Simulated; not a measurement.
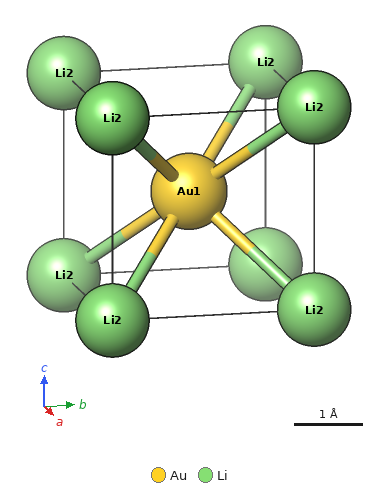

Fig. 1: The structure as given in the input (ball-and-stick view of the cell of the calculation, seen slightly off an axis; atoms are numbered from 1 in the order of the input).

Run report: LiAu, single-point calculation

LiAu (Pm-3m, 2 atoms in the cell), computed with DFT PBEsol, scalar-relativistic, plane waves, PAW, no spin polarisation.

The structure derives from a Materials Project entry. It belongs to a series of runs on one base structure; here: volume 14.492 Å³/atom. Figures and captions count atoms from 1; the log counts them from 0 in places.

**Input file**
```yaml
crystal:
  lattice:
    - [3.0717456401, 0.0, 0.0]
    - [0.0, 3.0717456401, 0.0]
    - [0.0, 0.0, 3.0717456401]
  atoms:
    - { symbol: Au, position: [0.5, 0.5, 0.5] }
    - { symbol: Li, position: [0.0, 0.0, 0.0] }
basis:
  ecutwfc: 420
  ecutrho_ratio: 4
kpoints:
  mp_grid: { grid: [12, 12, 12] }
hamiltonian:
  xc: pbesol
scf:
  occupations: { method: gaussian, width: 0.05 }
output:
  forces: true
  stress: true
  eigenvalues: true
```

Machine: 8 threads of Intel Xeon @ 2.50GHz (Skylake/Cascade Lake), 189 GiB of memory available, shared host.

Run as:
```bash
dft run input.yaml --threads 8 --pin off --max-ram 15360MiB --backend cpu --events-out ev --progress --plain --runs-dir out
```

**The program's output**
```
Engine: dft, x86_64-unknown-linux-gnu
Pseudopotentials: kind: paw
Pseudopotential: Au, paw, valence charge 19, recommended cutoff 420 eV (normal), Au.paw
Pseudopotential: Li, paw, valence charge 3, recommended cutoff 420 eV (normal), Li.paw
Functional definition: PBEsol
  exchange = pbesol_x
  correlation = pbesol_c
Crystal: 2 atoms, lattice volume = 28.984 Å³
Basis set: ecut = 420 eV, 587 PW (Γ), exchange–correlation on 48×48×48 points (8 copies of the dense FFT grid, shifted against one another)
Bands: 15, of which v1, the nominal top of the filled ones, is band 11 counted from 1 (10 counted from 0)
Symmetry: 48 space group operations
Space group: Pm-3m (ITA 221), of the structure as read, at distance tolerance 3.1e-5 Å
k-points: 84 of 1728
Non-local potential: Au, projectors of the file, l = 0: 3, l = 1: 2, l = 2: 2, l = 3: 1
Non-local potential: Li, projectors of the file, l = 0: 3, l = 1: 2, l = 2: 1
PAW form: soft (Blöchl's): semilocal exchange-correlation on the pseudo side does not see the compensation charge
PAW frozen core: Au, regenerated for the run's functional, and the local potential with it (the file was generated under x = pbe(κ = 0.804, μ = 0.2195149727645171), c = pbe(β = 0.06672455060314922))
PAW one-centre angular grid: Au, 590 points (default); XC on 64 Gauss nodes
PAW one-centre angular grid: Li, 110 points (default); XC on 64 Gauss nodes
Initial density: superposition of atomic densities (neutral atoms: chi_scale 0, normalization atom), corrected by the library's trained network
Initial wavefunctions: pseudopotential atomic-orbital guess
Functional: x = pbesol(κ = 0.804, μ = 0.12345679012345678), c = pbesol(β = 0.046)
SCF iter   1: F=—  HF=-13211.105305 eV  |F-HF|=—  |Δ(HF+E_count)|=         —  Δρ=5.15e-3  dr2=7.47e-3  ethr=1.77e-3  ⟨swp⟩=5.2  Hψ=5862  notcnv=0
preconditioner: auto → none  [insulator: Δε(μ)=0.148 eV  Ē_g=11.307 eV  σ=0.050 eV  W_gap=0.89  n_scr=6 (ndim 8)  ℏωp=23.9 eV  f_vac=0.000  D(μ)=0.18/eV (n_scr^D=0)  ε∞_Penn≈5.5]
SCF iter   2: F=—  HF=-13211.103607 eV  |F-HF|=—  |Δ(HF+E_count)|=   1.70e-3  Δρ=2.66e-3  dr2=1.92e-3  ethr=3.39e-5  ⟨swp⟩=2.1  Hψ=2735  notcnv=0  defer=10
SCF iter   3: F=—  HF=-13211.102975 eV  |F-HF|=—  |Δ(HF+E_count)|=   6.32e-4  Δρ=9.06e-4  dr2=9.61e-5  ethr=8.74e-6  ⟨swp⟩=2.1  Hψ=1765  notcnv=0  defer=10
SCF iter   4: F=—  HF=-13211.102900 eV  |F-HF|=—  |Δ(HF+E_count)|=   7.52e-5  Δρ=1.64e-4  dr2=3.12e-6  ethr=4.37e-7  ⟨swp⟩=2.6  Hψ=1998  notcnv=0  defer=10
iter 5 did not close the SCF: its close was put off for the readings that it lacked (scf_convergence_deferred on its scf_iter line)
SCF iter   5: F=-13211.102902 eV  HF=-13211.102902 eV  |F-HF|=4.85e-9  |Δ(HF+E_count)|=   2.45e-6  Δρ=1.39e-5  dr2=2.24e-8  ethr=1.42e-8  ⟨swp⟩=2.7  Hψ=2159  notcnv=0  defer=10
SCF iter   6: F=-13211.102902 eV  HF=-13211.102902 eV  |F-HF|=1.09e-11  |Δ(HF+E_count)|=   1.68e-9  Δρ=2.70e-6  dr2=6.28e-10  ethr=1.02e-10  ⟨swp⟩=2.3  Hψ=4181  notcnv=0
SCF 1 converged in 6 iterations: F = -13211.102902 eV  dr2 = 6.28e-10
  greatest PAW one-centre occupation: 1.001 electrons in one spin orbital (limit 2), on the Au atom at site 0 (counted from 0), in its partial waves of l = 0
SCF converged after 6 iterations
Free energy (F): -13211.102902 eV
Harris-Foulkes:  -13211.102902 eV  (|F-HF|=1.09e-11)
Internal energy: -13211.102655 eV  (E = F + TS)
E sigma→0 (E₀):  -13211.102779 eV
Entropy (-TS):   -0.000247 eV (-0.124 meV/atom)
Fermi energy:    13.023775 eV
--- Per-component energies (eV) ---
  E_band       = -403.712116
  E_kinetic    = 628.297268
  E_local      = -2359.439813  (includes V_loc(G=0)·N_el)
  E_nonlocal   = 43.022428
  E_hartree    = 974.666491
  E_xc         = -238.008747
  E_vxc        = -289.426491  (∫ρ·V_xc dr)
  E_paw        = -9585.059487  (= ΣΔE_a)
  E_vpaw       = -375.499880  (= ΣTr[D̂ρ^β])
  E_aug_tail   = 0.001530  (compensation charges beyond the density's cutoff)
  E_ewald      = -2674.891804
  E_core_change = 0.309479  (= ΣΔE_core)
  E_smearing   = -0.000247  (= −TS)
  E_closure    = -0.000000  (closes the sum)
  Σ components = -13211.102902   (vs F -13211.102902, Δ=0.00e0)
--- Forces (eV/Å), atoms counted from 1 ---
  atom   1  Au     0.00000000    -0.00000000    -0.00000000
  atom   2  Li    -0.00000000     0.00000000     0.00000000
  max |Σ_I F_I| component: 3.29e-29 eV/Å
--- Stress (GPa, compression-positive) ---
       -1.005424       0.000000       0.000000
        0.000000      -1.005424       0.000000
        0.000000       0.000000      -1.005424
  P = ⅓ Tr σ = -1.0054 GPa (-10.054 kbar)
--- Band table (eV; the first three rows and the last of 84) ---
  k-point 0: bands = ["-92.4941", "-43.8530", "-43.8530", "-43.8530", "-31.6769", "5.3622", "7.5781", "7.5781", "9.9823", "9.9823", "9.9823", "20.1429", "20.1429", "20.1429", "26.6949"]
  k-point 1: bands = ["-92.4940", "-43.8566", "-43.8527", "-43.8527", "-31.6762", "5.4692", "7.5966", "7.6507", "9.9091", "9.9091", "9.9882", "19.5360", "20.3466", "20.3466", "26.5272"]
  k-point 2: bands = ["-92.4938", "-43.8667", "-43.8519", "-43.8519", "-31.6744", "5.7538", "7.6475", "7.8937", "9.7178", "9.7178", "10.0046", "18.1657", "20.9293", "20.9293", "26.0879"]
  k-point 83: bands = ["-92.4898", "-43.8981", "-43.8981", "-43.8981", "-31.6544", "7.5777", "7.5777", "7.5777", "10.8352", "10.8352", "17.4788", "17.4788", "17.4788", "18.5535", "21.1850"]
```

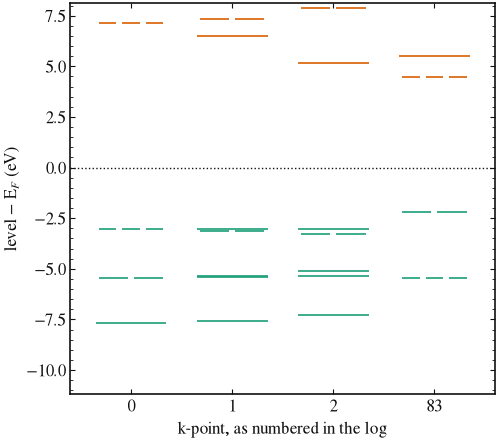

Fig. 2: Kohn–Sham levels near the Fermi level (dotted) at the few k-points that the log prints; levels within 0.02 eV of each other stand side by side. The system is metallic on the full mesh.

**Summary**

| quantity | value |
| --- | --- |
| outcome | converged |
| space group (tolerance 0.01 Å) | Pm-3m (221) |
| electrons treated | 22 |
| free energy | −13211.1029 eV |
| Fermi energy | 13.024 eV |
| gap on the k-point mesh | none (metallic) |
| pressure | −1.01 GPa |
| largest force (length of the vector) | under 0.001 eV/Å |
| wall time | 1.5 s (CPU time 5.3 s) |
| peak memory | 0.36 GiB |

**Remarks**

Spin–orbit coupling is left out, which matters for Au.
